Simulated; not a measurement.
# CsSnI3: what the settings do to the optical spectrum, part 2 of 2

Settings are changed, step by step, from a base run on CsSnI3. The cell comes from an older database entry, whose edges can differ from later determinations, mostly by under a per cent.

DFT, PBE, plane-wave PAW, default files, scalar-relativistic, independent-particle optical response without local fields.

So far. Step 6 (Scissors of 1.6 eV): ε∞ goes from 9.99 to 6.21, the least direct gap goes from 0.307 to 1.91 eV, the onset goes from 0.441 to 1.91 eV and the main peak goes from 2.53 to 4.13 eV, at about the same cost.

The database entry behind the starting cell lists a temperature of 500 K, so it need not match the best structure at ambient conditions.

## 7. Scissors of 2 eV

input.yaml

```yaml
crystal:
  lattice:
    - [6.2057, 0.0, 0.0]
    - [0.0, 6.2057, 0.0]
    - [0.0, 0.0, 6.2057]
  atoms:
    - { symbol: Cs, position: [0.0, 0.0, 0.0] }
    - { symbol: I, position: [0.5, 0.5, 0.0] }
    - { symbol: I, position: [0.5, 0.0, 0.5] }
    - { symbol: I, position: [0.0, 0.5, 0.5] }
    - { symbol: Sn, position: [0.5, 0.5, 0.5] }
kpoints:
  mp_grid: { grid: [4, 4, 4] }
scf:
  occupations: { method: fixed }
hamiltonian:
  xc: pbe
  pseudopotentials: { kind: paw }
output:
  optics:
    e_range: [0, 14]
    de: 0.05
    sigma: 0.1
    scissors: 2.0
    nscf_kmesh: { grid: [4, 4, 4] }
    bands: { spectra_wanted_up_to: 14 }
```

Command:

```console
$ dft run input.yaml --threads 4 --pin off --max-ram 8192MiB --backend cpu --events-out ev --progress --plain --runs-dir out
```

Numbers of over 12 decimals in the logs are rounded to 6 here.

What it wrote:

```text
[...]
Crystal: 5 atoms, lattice volume = 238.986 Å³
Basis set: ecut = 420 eV, 4697 PW (Γ)
Bands: 45, of which v1, the nominal top of the filled ones, is band 37 counted from 1 (36 counted from 0)
[...]
k-points: 10 of 64
[...]
SCF 1 converged in 9 iterations: F = -34238.399599 eV  dr2 = 3.86e-12
[...]
SCF converged after 9 iterations
Free energy (F): -34238.399599 eV
[...]
Fermi energy:    5.314252 eV
[...]
(head of the table of spectra)
# eps_inf(xx yy zz) = 5.793708 5.793708 5.793708
# eps_inf_bands = all
# eps_inf_summed_bands(xx yy zz) = 5.725237 5.725237 5.725237
# eps_inf_completed(xx yy zz) = 5.793708 5.793708 5.793708
# k_sum = mesh_cells
# eps2_relative_error = 0.0024
# eps_inf_relative_error = 0.0039
# f_sum_n_eff(xx yy zz) = 38.992290 38.992290 38.992290 of n_electrons = 74.000000
# f_sum_n_eff_momentum_only(xx yy zz) = 30.446118 30.446118 30.446118
# n_bands = 94
# n_bands_set_by = photon_energy
# valid_up_to_ev = 19.691196
# evaluated_top_ev = 66.250000
# all_electron_strengths = true
# band_completion = completed
# lanczos_steps = 7
# wanted_up_to_ev = 14.000000
# change_inside_cells = 0.0003 (estimated)
```

The job ended after 66 s (4 threads of Intel Xeon at 2.50GHz (Skylake/Cascade Lake), shared host; peak memory 1.6 GiB).

Numbers from this step:

- electronic dielectric constant ε∞, mean over x, y and z (by symmetry where fewer were run): 5.794
- absorption onset, first axis (α over 10⁴ cm⁻¹, or the direct gap if that lies higher): 2.307 eV
- main peak of Im epsilon, first axis: 4.533 eV
- photocurrent from vertical transitions in a film 500 nm thick on a perfect mirror (two passes), AM1.5G, no front reflection, all carriers collected: 8.790 mA/cm²
- least direct gap on the mesh: 2.307 eV
- bands summed: 94
- spectra valid up to: 19.69 eV
- electrons in the f-sum: 38.99

The Im ε has structure finer than the step of the table below, so its rows give means over 0.5 eV, whole bins alone (the curve runs from 0 to 14 eV). Peaks (eV: height): base run 2.55: 8.55, 6.10: 5.92, 8.20: 4.49, 13.35: 2.39; scissors of 2 eV 4.55: 8.55, 8.10: 5.92, 10.20: 4.49.

The runs together. Im ε against photon energy; means over each step:

```csv
photon energy (eV),base run,scissors of 2 eV
0.5,1.53,0
1.0,3.21,0
1.5,6.67,0
2.0,7.59,0.0159
2.5,7.96,1.53
3.0,4.93,3.21
3.5,4.40,6.67
4.0,2.61,7.59
4.5,2.07,7.96
5.0,2.25,4.94
5.5,2.75,4.40
6.0,5.39,2.61
6.5,4.87,2.07
7.0,3.08,2.25
7.5,2.92,2.75
8.0,3.69,5.39
8.5,3.53,4.87
9.0,2.55,3.08
9.5,1.73,2.92
10.0,1.67,3.69
10.5,1.44,3.53
11.0,1.06,2.55
11.5,1.22,1.73
12.0,0.950,1.67
12.5,1.31,1.44
13.0,1.68,1.06
13.5,2.06,1.22
```

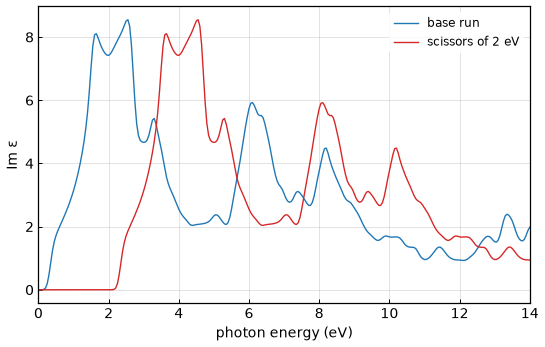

Im ε against photon energy.

ε∞ goes from 9.99 to 5.79, the least direct gap goes from 0.307 to 2.31 eV, the onset goes from 0.441 to 2.31 eV and the main peak goes from 2.53 to 4.53 eV, at about the same cost.

## 8. Cost and result

Times are for 4 threads of Intel Xeon at 2.50GHz (Skylake/Cascade Lake), shared host. Results by setting:

```csv
no.,run,least direct gap on the mesh (eV),"absorption onset, first axis (α over 10⁴ cm⁻¹, or the direct gap if that lies higher) (eV)","electronic dielectric constant ε∞, mean over x, y and z (by symmetry where fewer were run)","main peak of Im epsilon, first axis (eV)",time,memory (GiB)
1,spectrum,0.3067,0.4411,9.985,2.533,75 s,1.7
2,scissors of 0.4 eV,0.7067,0.7468,8.392,2.933,71 s,1.6
3,scissors of 0.8 eV,1.107,1.109,7.428,3.333,67 s,1.6
4,scissors of 1.2 eV,1.507,1.507,6.741,3.733,70 s,1.6
5,scissors of 1.6 eV,1.907,1.907,6.215,4.133,70 s,1.7
6,scissors of 2 eV,2.307,2.307,5.794,4.533,66 s,1.6
```

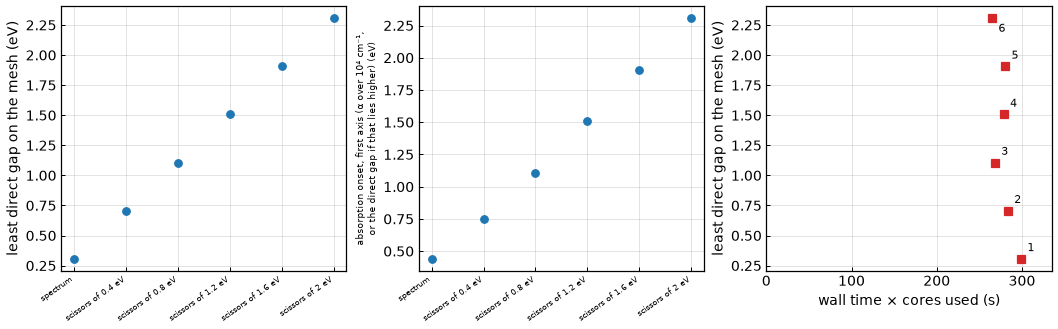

The series as plots; the last panel sets the first result against cost, with the runs numbered as in the table.

## 9. Results

```yaml
electronic_dielectric_constant_eps_infinity_mean_over_x_y_and_z_by_symmetry_where_fewer_were_run_independent_particles: 9.99
absorption_onset_first_axis_alpha_over_1e4_cm_minus1_or_the_direct_gap_if_that_lies_higher: 0.441 eV
main_peak_of_im_epsilon_first_axis: 2.53 eV
photocurrent_from_vertical_transitions_in_a_film_500_nm_thick_on_a_perfect_mirror_two_passes_am1p5g_no_front_reflection_all_carriers_collected: 65.9 mA/cm²
```

**Reading.** ε∞ moves most in “scissors of 2 eV” (-42 %), “scissors of 1.6 eV” (-38 %) and “scissors of 1.2 eV” (-32 %). The absorption coefficient passes 10⁴ cm⁻¹ at 0.44 eV, in the infrared, so it absorbs across the visible. Across the runs of step 8 the least direct gap on the mesh runs from 0.307 eV (spectrum) to 2.31 eV (scissors of 2 eV). Excitons and phonon-assisted transitions are missing, and so are local fields; PBE gaps are as a rule too small, which pulls the onset down and ε∞ up. In the base run ε includes the program's bounded estimate of what the bands above those summed add. Spin-orbit coupling is left out although heavy atoms are present.

[Logs are printed without paths, hosts, clocks, repeated set-up lines and the standing remarks that a program may print on its own settings, such as how far it seeks lower states.]

[Hosts, paths, dates, database ids (printed as entryN), source tags and the programs' standing remarks are cut or masked in the printed files.]
